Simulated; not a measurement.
Geometry relaxation of PtHSe2 (part 1 of 3)

The run: geometry relaxation of PtHSe2 (slab, 4 atoms in the cell). Method and program: DFT PBE+D3(BJ), scalar-relativistic, plane waves, PAW, PAW set soft_1, spin-polarised.

The structure derives from an entry of the Crystallography Open Database. The input holds or restrains some coordinates. Forces given for the steps count only the free coordinates. Figures and captions count atoms from 1; the log counts them from 0 in places.

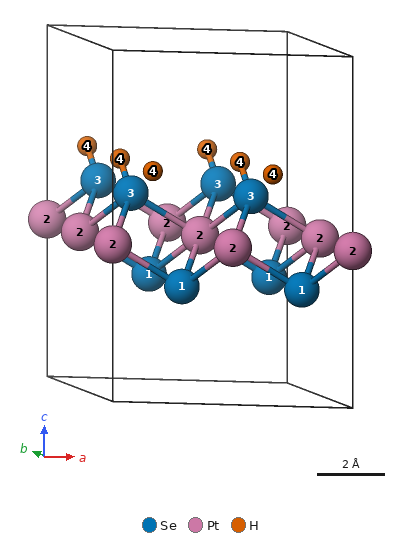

*The input geometry (ball-and-stick view of the 2 × 2 repeat of the cell, with the vacuum cut short, seen slightly off an axis; atoms are numbered from 1 in the order of the input). An atom can appear more than once, as a periodic image.*

**The input**
```yaml
crystal:
  lattice:
    - [3.7070357995, 0.0, 0.0]
    - [-1.8535178998, 3.210387175, 0.0]
    - [0.0, 0.0, 18.1490807022]
  atoms:
    - { symbol: Se, position: [0.6666666667, 0.3333333333, 0.220396838] }
    - { symbol: Pt, position: [0.0, 0.0, 0.2933779643] }
    - { symbol: Se, position: [0.3333333333, 0.6666666667, 0.3663590907] }
    - { symbol: H, position: [0.3333333333, 1.0, 0.4164898483], spin: 1.0 }
basis:
  ecutwfc: 420
kpoints:
  mp_grid: { grid: [9, 9, 1] }
hamiltonian:
  xc: pbe
  pseudopotentials: { kind: paw, paw: { folder: soft_1 } }
  dispersion: d3bj
scf:
  occupations: { method: gaussian, width: 0.05 }
output:
  forces: true
  eigenvalues: true
  populations: true
magnetization:
  spin_polarized: true
relax:
  adjacent_minimum: "off"
  f_tol: 0.025
  max_steps: 16
  constraints: [{ sites: [0, 1, 2] }, { sites: [3], fix: xy }]
efield:
  axis: 3
  dipole_correction: true
  ramp_width: 0.04
```

Command:
```bash
dft run input.yaml --threads 1 --pin off --max-ram 3072MiB --backend cpu --events-out ev --progress --plain --runs-dir out
```

**What the program printed**
```
Engine: dft, x86_64-unknown-linux-gnu
Pseudopotentials: kind: paw
Pseudopotential: Se, paw, valence charge 16, recommended cutoff 420 eV (normal), [file]
Pseudopotential: Pt, paw, valence charge 18, recommended cutoff 420 eV (normal), [file]
Pseudopotential: H, paw, valence charge 1, recommended cutoff 420 eV (normal), [file]
Functional definition: PBE
  parameter kappa = 0.804
  parameter beta = 0.06672455060314922
  exchange = pbe_x(kappa = kappa, mu = beta*pi^2/3)
  correlation = pbe_c(beta = beta)
Crystal: 4 atoms, lattice volume = 215.993 Å³
Basis set: ecut = 420 eV, 4225 PW (Γ), exchange–correlation on 50×50×250 points (8 copies of the dense FFT grid, shifted against one another)
Bands: 32, of which v1, the nominal top of the filled ones, is band 26 counted from 1 (25 counted from 0)
Symmetry: 1 space group operations
k-points: 41 of 81 (time reversal used)
Non-local potential: Se, projectors of the file, l = 0: 2, l = 1: 2, l = 2: 3, l = 3: 1
Non-local potential: Pt, projectors of the file, l = 0: 3, l = 1: 2, l = 2: 2, l = 3: 1
Non-local potential: H, projectors of the file, l = 0: 2, l = 1: 1
PAW form: soft (Blöchl's): semilocal exchange-correlation on the pseudo side does not see the compensation charge
PAW one-centre angular grid: Se, 590 points (default); XC on 64 Gauss nodes
PAW one-centre angular grid: Pt, 590 points (default); XC on 64 Gauss nodes
PAW one-centre angular grid: H, 110 points (default); XC on 64 Gauss nodes
Initial density: superposition of atomic densities (neutral atoms: chi_scale 0, normalization atom)
Starting moments: Σ|m| = 1 μB on 1 of 4 sites
Initial wavefunctions: pseudopotential atomic-orbital guess
Functional: x = pbe(κ = 0.804, μ = 0.2195149727645171), c = pbe(β = 0.06672455060314922)
SCF iter   1: F=—  HF=-23479.427508 eV  |F-HF|=—  |Δ(HF+E_count)|=         —  Δρ=2.40e-2 (↑1.74e-2 ↓2.40e-2)  dr2=3.30e0  dr2_m=1.65e-1  M=0.600 μB ∫|m|=0.695 μB  β_m=0.30  ethr=3.10e-3  p=-0.000 e·Å  D=-9.83e-6 V/Å  ΔV_dip=0.00 eV  dr2_dipole=4.28e-2  V_vac-E_F(+/−)=4.45/4.45 eV  ⟨swp⟩=8.5  Hψ=12829  notcnv=0  defer=6
efield: sawtooth ramp at fractional position 0.7984 (placed from the atoms, in the widest stretch of the axis that holds none; the zero of the levels goes with the place), width 0.0400; the density the first Hamiltonian is built on has a dipole p = -0.000 e·Å; the dipole correction subtracts the counter field D = -9.83e-6 V/Å, which shifts the + side's vacuum level by +0.00 eV against the − side's; the planar-averaged density in the ramp window peaks in size at 1.0e-5 e/Å³
preconditioner: auto → LDOS  [metal: Δε(μ)=0.022 eV  Ē_g=10.007 eV  σ=0.050 eV  W_gap=0.24  n_scr=42 (ndim 8)  ℏωp=12.1 eV  f_vac=0.654  D(μ)=2.04/eV (n_scr^D=6)]
spin=Collinear: LDOS preconditioning applied to the charge; magnetization (m = ρ↑ − ρ↓) channel mixes plain (no charge-response kernel on spin).
SCF iter   2: F=—  HF=-23479.381464 eV  |F-HF|=—  |Δ(HF+E_count)|=   4.60e-2  Δρ=1.78e-2 (↑1.21e-2 ↓1.78e-2)  dr2=1.62e0  dr2_m=1.08e-1  M=0.515 μB ∫|m|=0.595 μB  β_m=0.30  ethr=3.10e-3  p=0.017 e·Å  D=1.45e-2 V/Å  ΔV_dip=-0.26 eV  dr2_dipole=8.18e-3  V_vac-E_F(+/−)=4.31/4.58 eV  ⟨swp⟩=2.4  Hψ=4122  notcnv=0  defer=138  κ⁻¹=1.0e0(r=1)
SCF iter   3: F=—  HF=-23479.267682 eV  |F-HF|=—  |Δ(HF+E_count)|=   1.14e-1  Δρ=9.45e-3 (↑5.49e-3 ↓9.45e-3)  dr2=1.84e-1  dr2_m=7.35e-2  M=0.418 μB ∫|m|=0.492 μB  β_m=0.30  ethr=3.10e-3  p=0.047 e·Å  D=3.95e-2 V/Å  ΔV_dip=-0.72 eV  dr2_dipole=1.88e-3  V_vac-E_F(+/−)=3.98/4.70 eV  ⟨swp⟩=2.3  Hψ=3427  notcnv=0  defer=138  κ⁻¹=1.5e-2(r=2)
SCF iter   4: F=—  HF=-23479.317606 eV  |F-HF|=—  |Δ(HF+E_count)|=   4.99e-2  Δρ=6.32e-3 (↑4.12e-3 ↓6.32e-3)  dr2=4.21e-2  dr2_m=4.87e-2  M=0.350 μB ∫|m|=0.418 μB  β_m=0.30  ethr=3.61e-4  p=0.054 e·Å  D=4.54e-2 V/Å  ΔV_dip=-0.82 eV  dr2_dipole=1.98e-3  V_vac-E_F(+/−)=3.94/4.77 eV  ⟨swp⟩=2.5  Hψ=4042  notcnv=0  defer=138  κ⁻¹=3.9e-3(r=3)
SCF iter   5: F=—  HF=-23479.360980 eV  |F-HF|=—  |Δ(HF+E_count)|=   4.34e-2  Δρ=4.90e-3 (↑3.45e-3 ↓4.90e-3)  dr2=2.16e-2  dr2_m=3.18e-2  M=0.303 μB ∫|m|=0.364 μB  β_m=0.30  ethr=8.25e-5  p=0.056 e·Å  D=4.71e-2 V/Å  ΔV_dip=-0.85 eV  dr2_dipole=2.03e-3  V_vac-E_F(+/−)=3.95/4.81 eV  ⟨swp⟩=2.0  Hψ=3695  notcnv=0  defer=138  κ⁻¹=4.3e-4(r=4)
SCF iter   6: F=—  HF=-23479.388250 eV  |F-HF|=—  |Δ(HF+E_count)|=   2.73e-2  Δρ=3.68e-3 (↑2.87e-3 ↓3.68e-3)  dr2=5.14e-3  dr2_m=2.10e-2  M=0.271 μB ∫|m|=0.324 μB  β_m=0.30  ethr=4.24e-5  p=0.054 e·Å  D=4.48e-2 V/Å  ΔV_dip=-0.81 eV  dr2_dipole=7.36e-4  V_vac-E_F(+/−)=4.03/4.84 eV  ⟨swp⟩=2.6  Hψ=3812  notcnv=0  defer=138  κ⁻¹=3.9e-5(r=5)
SCF iter   7: F=—  HF=-23479.404218 eV  |F-HF|=—  |Δ(HF+E_count)|=   1.60e-2  Δρ=2.88e-3 (↑2.48e-3 ↓2.88e-3)  dr2=1.61e-3  dr2_m=1.41e-2  M=0.240 μB ∫|m|=0.287 μB  β_m=0.30  ethr=1.01e-5  p=0.052 e·Å  D=4.33e-2 V/Å  ΔV_dip=-0.79 eV  dr2_dipole=3.49e-4  V_vac-E_F(+/−)=4.07/4.86 eV  ⟨swp⟩=2.0  Hψ=3996  notcnv=0  defer=139  κ⁻¹=2.2e-5(r=6)
SCF iter   8: F=—  HF=-23479.414917 eV  |F-HF|=—  |Δ(HF+E_count)|=   1.07e-2  Δρ=2.42e-3 (↑2.02e-3 ↓2.42e-3)  dr2=1.55e-3  dr2_m=9.68e-3  M=0.210 μB ∫|m|=0.252 μB  β_m=0.74  ethr=3.16e-6  p=0.051 e·Å  D=4.27e-2 V/Å  ΔV_dip=-0.77 eV  dr2_dipole=3.48e-4  V_vac-E_F(+/−)=4.09/4.86 eV  ⟨swp⟩=2.0  Hψ=3460  notcnv=0  defer=139
Mixer restart at iter 8: flushing history
spin-set hold released at iteration 8 (site moments contracting): the magnetisation degrees of freedom join the quasi-Newton model from the next iteration; the mixer history was flushed
SCF iter   9: F=—  HF=-23479.429947 eV  |F-HF|=—  |Δ(HF+E_count)|=   1.50e-2  Δρ=1.63e-3 (↑1.19e-3 ↓1.63e-3)  dr2=2.01e-3  dr2_m=3.83e-3  M=0.142 μB ∫|m|=0.173 μB  β_m=0.54  ethr=3.04e-6  p=0.051 e·Å  D=4.24e-2 V/Å  ΔV_dip=-0.77 eV  dr2_dipole=4.57e-4  V_vac-E_F(+/−)=4.11/4.87 eV  ⟨swp⟩=2.7  Hψ=4048  notcnv=0  defer=138
density mixer auto → msr1: a metal under ldos (density of states about μ 0.79 of a free-electron gas's, 42 screened modes)
SCF iter  10: F=—  HF=-23479.439121 eV  |F-HF|=—  |Δ(HF+E_count)|=   9.17e-3  Δρ=5.37e-4 (↑5.37e-4 ↓5.31e-4)  dr2=1.15e-3  dr2_m=4.49e-4  M=0.053 μB ∫|m|=0.064 μB  β_m=0.77  ethr=3.04e-6  p=0.049 e·Å  D=4.09e-2 V/Å  ΔV_dip=-0.74 eV  dr2_dipole=2.52e-4  V_vac-E_F(+/−)=4.14/4.88 eV  ⟨swp⟩=3.0  Hψ=4979  notcnv=0  defer=138
SCF iter  11: F=—  HF=-23479.439933 eV  |F-HF|=—  |Δ(HF+E_count)|=   8.12e-4  Δρ=3.33e-4 (↑2.86e-4 ↓3.33e-4)  dr2=4.31e-4  dr2_m=1.29e-4  M=0.035 μB ∫|m|=0.040 μB  β_m=0.70  ethr=2.25e-6  p=0.048 e·Å  D=4.00e-2 V/Å  ΔV_dip=-0.73 eV  dr2_dipole=6.29e-5  V_vac-E_F(+/−)=4.15/4.87 eV  ⟨swp⟩=2.0  Hψ=3595  notcnv=0  defer=139
SCF iter  12: F=—  HF=-23479.440088 eV  |F-HF|=—  |Δ(HF+E_count)|=   1.55e-4  Δρ=1.56e-4 (↑1.56e-4 ↓1.44e-4)  dr2=1.01e-4  dr2_m=3.20e-5  M=0.016 μB ∫|m|=0.019 μB  β_m=0.78  ethr=8.45e-7  p=0.047 e·Å  D=3.93e-2 V/Å  ΔV_dip=-0.71 eV  dr2_dipole=2.06e-5  V_vac-E_F(+/−)=4.16/4.87 eV  ⟨swp⟩=2.0  Hψ=3459  notcnv=0  defer=141
SCF iter  13: F=—  HF=-23479.440144 eV  |F-HF|=—  |Δ(HF+E_count)|=   5.57e-5  Δρ=5.82e-5 (↑5.82e-5 ↓3.89e-5)  dr2=1.06e-5  dr2_m=3.51e-6  M=0.004 μB ∫|m|=0.004 μB  β_m=0.86  ethr=3.06e-8  p=0.046 e·Å  D=3.89e-2 V/Å  ΔV_dip=-0.71 eV  dr2_dipole=7.19e-7  V_vac-E_F(+/−)=4.16/4.87 eV  ⟨swp⟩=12.5  Hψ=14750  notcnv=0
SCF iter  14: F=—  HF=-23479.440152 eV  |F-HF|=—  |Δ(HF+E_count)|=   8.49e-6  Δρ=1.45e-5 (↑1.05e-5 ↓1.45e-5)  dr2=1.10e-6  dr2_m=1.31e-7  M=-0.000 μB ∫|m|=0.001 μB  β_m=0.81  ethr=2.07e-8  p=0.046 e·Å  D=3.88e-2 V/Å  ΔV_dip=-0.70 eV  dr2_dipole=5.53e-9  V_vac-E_F(+/−)=4.16/4.87 eV  ⟨swp⟩=9.5  Hψ=11624  notcnv=0
SCF iter  15: F=—  HF=-23479.440153 eV  |F-HF|=—  |Δ(HF+E_count)|=   3.59e-7  Δρ=4.19e-6 (↑3.20e-6 ↓4.19e-6)  dr2=1.35e-7  dr2_m=9.12e-9  M=-0.000 μB ∫|m|=0.000 μB  β_m=0.79  ethr=2.15e-9  p=0.046 e·Å  D=3.89e-2 V/Å  ΔV_dip=-0.71 eV  dr2_dipole=9.09e-9  V_vac-E_F(+/−)=4.16/4.87 eV  ⟨swp⟩=7.4  Hψ=9264  notcnv=0
SCF iter  16: F=-23479.440153 eV  HF=-23479.440153 eV  |F-HF|=3.24e-8  |Δ(HF+E_count)|=   1.06e-7  Δρ=1.73e-6 (↑1.41e-6 ↓1.73e-6)  dr2=2.55e-8  dr2_m=9.71e-10  M=-0.000 μB ∫|m|=0.000 μB  ethr=2.65e-10  p=0.046 e·Å  D=3.89e-2 V/Å  ΔV_dip=-0.71 eV  dr2_dipole=5.81e-10  V_vac-E_F(+/−)=4.16/4.87 eV  ⟨swp⟩=5.1  Hψ=6809  notcnv=0
WARN: the starting moments were not kept: the SCF closed with an absolute magnetisation of 5.4e-5 μB, where they sum to 1 μB in size (1 site). That is at most 0.1 of that sum. Measured as dr2_m measures the in/out step, that magnetisation stands 4.2e-10 eV from none, at or under the dr2_threshold of 1.6e-5 eV: it is no larger than a step whose dr2_m would equal this threshold. The system may hold no moment; this SCF shows only that its start led to no more than that. To try another start: raise the starting moments (crystal.atoms[].spin, magnetization.per_species, magnetization.initial_magnetization, or on a non-collinear deck that types none of these the spinor_matrix: blocks that start its atoms; where the total moment is fixed, keep their sum and leave initial_magnetization as it is; typed ones take the place of any that the run laid by itself, positive ones on a crystal's lanthanoids without a Hubbard term where scf.initial_density.shell_occupations: [] is typed) or, if the notice of its spin-set hold's release reads "site moments contracting" or "site moments show no strong build", lengthen the hold (scf.mixing.spin_hold: { on: { confirm: 4 } }). Each may lead to a state that holds a moment. A second SCF, from the converged charge density, with the starting moments and any scf.initial_density.shell_occupations laid on it anew, would have followed, and was not run: the deck does not ask for one (magnetization.retry_lost_moments is false, the default). To let it run, set magnetization.retry_lost_moments: true and run the deck again, where that key's refused combinations let it; where memory then withholds it, that run's warning says so.
SCF 1 converged in 16 iterations: F = -23479.440153 eV  dr2 = 2.55e-8
  greatest PAW one-centre occupation: 1.000 electrons in one spin orbital (limit 2), on the Pt atom at site 1 (counted from 0), in its partial waves of l = 0
relax step   1: F+E_penalty+E_count = -23479.44015296 eV  Δ(F+E_penalty+E_count) = +0.000e0 eV  max|allowed force component| = 6.812e-1 eV/Å  Δτ_max = 0.0000 Å  (16 SCF iters, dr2 threshold 1.56e-5 eV, accepted)
Initial density: handed on by an earlier stage of this run
Starting moments: Σ|m| = 1 μB on 1 of 4 sites; this step starts from the density that it was given
Initial wavefunctions: those handed on with the density
iter 1 solved again at ethr=1.61e-5 eV; its pass at ethr=3.10e-3 eV (dr2=8.22e-3 eV) is discarded
SCF iter   1: F=—  HF=-23479.447203 eV  |F-HF|=—  |Δ(HF+E_count)|=         —  Δρ=3.44e-3 (↑1.75e-3 ↓3.44e-3)  dr2=8.12e-3  dr2_m=1.17e-2  M=0.025 μB ∫|m|=0.054 μB  β_m=0.30  ethr=1.61e-5  p=0.046 e·Å  D=3.89e-2 V/Å  ΔV_dip=-0.71 eV  dr2_dipole=1.81e-4  V_vac-E_F(+/−)=4.18/4.88 eV  ⟨swp⟩=2.0  Hψ=9292  notcnv=0  defer=136
efield: sawtooth ramp at fractional position 0.7984 (handed on by an earlier solve), width 0.0400; the density the first Hamiltonian is built on has a dipole p = 0.046 e·Å; the dipole correction subtracts the counter field D = 3.89e-2 V/Å, which shifts the + side's vacuum level by -0.71 eV against the − side's; the planar-averaged density in the ramp window peaks in size at 9.1e-6 e/Å³
preconditioner: auto → LDOS  [metal: Δε(μ)=0.013 eV  Ē_g=9.902 eV  σ=0.050 eV  W_gap=0.14  n_scr=42 (ndim 8)  ℏωp=12.1 eV  f_vac=0.661  D(μ)=2.21/eV (n_scr^D=6)]
spin=Collinear: LDOS preconditioning applied to the charge; magnetization (m = ρ↑ − ρ↓) channel mixes plain (no charge-response kernel on spin).
SCF iter   2: F=—  HF=-23479.461505 eV  |F-HF|=—  |Δ(HF+E_count)|=   1.43e-2  Δρ=2.51e-3 (↑1.33e-3 ↓2.51e-3)  dr2=4.07e-3  dr2_m=6.52e-3  M=0.023 μB ∫|m|=0.045 μB  β_m=0.65  ethr=1.59e-5  p=0.045 e·Å  D=3.79e-2 V/Å  ΔV_dip=-0.69 eV  dr2_dipole=2.03e-4  V_vac-E_F(+/−)=4.19/4.88 eV  ⟨swp⟩=2.0  Hψ=3711  notcnv=0  defer=136
density mixer auto → msr1: a metal under ldos (density of states about μ 0.78 of a free-electron gas's, 42 screened modes)
SCF iter   3: F=—  HF=-23479.479624 eV  |F-HF|=—  |Δ(HF+E_count)|=   1.81e-2  Δρ=3.02e-4 (↑2.28e-4 ↓3.02e-4)  dr2=3.30e-4  dr2_m=1.03e-4  M=0.014 μB ∫|m|=0.019 μB  β_m=0.71  ethr=7.98e-6  p=0.042 e·Å  D=3.52e-2 V/Å  ΔV_dip=-0.64 eV  dr2_dipole=3.99e-5  V_vac-E_F(+/−)=4.24/4.88 eV  ⟨swp⟩=2.6  Hψ=4075  notcnv=0  defer=136
SCF iter   4: F=—  HF=-23479.479912 eV  |F-HF|=—  |Δ(HF+E_count)|=   2.88e-4  Δρ=1.30e-4 (↑8.64e-5 ↓1.30e-4)  dr2=1.40e-4  dr2_m=1.15e-5  M=0.010 μB ∫|m|=0.012 μB  β_m=0.72  ethr=6.48e-7  p=0.042 e·Å  D=3.48e-2 V/Å  ΔV_dip=-0.63 eV  dr2_dipole=2.72e-5  V_vac-E_F(+/−)=4.24/4.87 eV  ⟨swp⟩=2.0  Hψ=4367  notcnv=0  defer=136
iter 5 did not close the SCF: its close was put off for a magnetic moment that had not settled (scf_convergence_deferred on its scf_iter line)
SCF iter   5: F=-23479.479917 eV  HF=-23479.479933 eV  |F-HF|=1.56e-5  |Δ(HF+E_count)|=   2.06e-5  Δρ=6.36e-5 (↑4.76e-5 ↓6.36e-5)  dr2=2.54e-5  dr2_m=3.61e-6  M=0.006 μB ∫|m|=0.007 μB  β_m=0.81  ethr=5.69e-8  p=0.041 e·Å  D=3.45e-2 V/Å  ΔV_dip=-0.63 eV  dr2_dipole=3.87e-6  V_vac-E_F(+/−)=4.25/4.87 eV  ⟨swp⟩=10.8  Hψ=13662  notcnv=0
iter 6 did not close the SCF: its close was put off for a magnetic moment that had not settled (scf_convergence_deferred on its scf_iter line)
SCF iter   6: F=-23479.479939 eV  HF=-23479.479940 eV  |F-HF|=5.44e-7  |Δ(HF+E_count)|=   7.07e-6  Δρ=2.85e-5 (↑2.85e-5 ↓2.08e-5)  dr2=2.71e-6  dr2_m=8.95e-7  M=0.002 μB ∫|m|=0.003 μB  β_m=0.83  ethr=4.98e-8  p=0.041 e·Å  D=3.44e-2 V/Å  ΔV_dip=-0.62 eV  dr2_dipole=3.39e-7  V_vac-E_F(+/−)=4.25/4.87 eV  ⟨swp⟩=7.1  Hψ=10712  notcnv=0
iter 7 did not close the SCF: its close was put off for a magnetic moment that had not settled (scf_convergence_deferred on its scf_iter line)
SCF iter   7: F=-23479.479942 eV  HF=-23479.479942 eV  |F-HF|=1.72e-7  |Δ(HF+E_count)|=   2.28e-6  Δρ=1.09e-5 (↑8.59e-6 ↓1.09e-5)  dr2=4.24e-7  dr2_m=1.39e-7  M=0.001 μB ∫|m|=0.001 μB  β_m=0.81  ethr=5.31e-9  p=0.041 e·Å  D=3.43e-2 V/Å  ΔV_dip=-0.62 eV  dr2_dipole=3.77e-8  V_vac-E_F(+/−)=4.25/4.87 eV  ⟨swp⟩=6.8  Hψ=10299  notcnv=0
iter 8 did not close the SCF: its close was put off for a magnetic moment that had not settled (scf_convergence_deferred on its scf_iter line)
SCF iter   8: F=-23479.479942 eV  HF=-23479.479942 eV  |F-HF|=1.90e-8  |Δ(HF+E_count)|=   1.66e-7  Δρ=5.04e-6 (↑5.04e-6 ↓4.41e-6)  dr2=3.05e-8  dr2_m=3.92e-8  M=0.001 μB ∫|m|=0.001 μB  β_m=0.86  ethr=8.31e-10  p=0.041 e·Å  D=3.44e-2 V/Å  ΔV_dip=-0.62 eV  dr2_dipole=1.95e-10  V_vac-E_F(+/−)=4.25/4.87 eV  ⟨swp⟩=4.1  Hψ=8584  notcnv=0
SCF iter   9: F=-23479.479942 eV  HF=-23479.479942 eV  |F-HF|=3.75e-10  |Δ(HF+E_count)|=   5.90e-8  Δρ=2.05e-6 (↑1.75e-6 ↓2.05e-6)  dr2=9.69e-9  dr2_m=6.17e-9  M=0.000 μB ∫|m|=0.000 μB  ethr=5.99e-11  p=0.041 e·Å  D=3.44e-2 V/Å  ΔV_dip=-0.62 eV  dr2_dipole=1.13e-9  V_vac-E_F(+/−)=4.25/4.87 eV  ⟨swp⟩=2.9  Hψ=8601  notcnv=0
the starting moments were not kept: the SCF closed with an absolute magnetisation of 2.9e-4 μB, where they sum to 1 μB in size (1 site). That is at most 0.1 of that sum. Measured as dr2_m measures the in/out step, that magnetisation stands 1.3e-8 eV from none, at or under the dr2_threshold of 2.9e-5 eV: it is no larger than a step whose dr2_m would equal this threshold.
SCF 2 converged in 9 iterations: F = -23479.479942 eV  dr2 = 9.69e-9
relax step   2: F+E_penalty+E_count = -23479.47994214 eV  Δ(F+E_penalty+E_count) = -3.979e-2 eV  max|allowed force component| = 2.394e-1 eV/Å  Δτ_max = 0.0871 Å  (9 SCF iters, dr2 threshold 2.90e-5 eV, accepted)
```

Timing: the PBE+D3(BJ) relaxation behind this (4 atoms in its input) took 3.2 min (wall time) on one thread of AMD EPYC 7R43 (Zen 3), with a peak memory of 0.79 GiB. The host was shared, and the program was a development build.
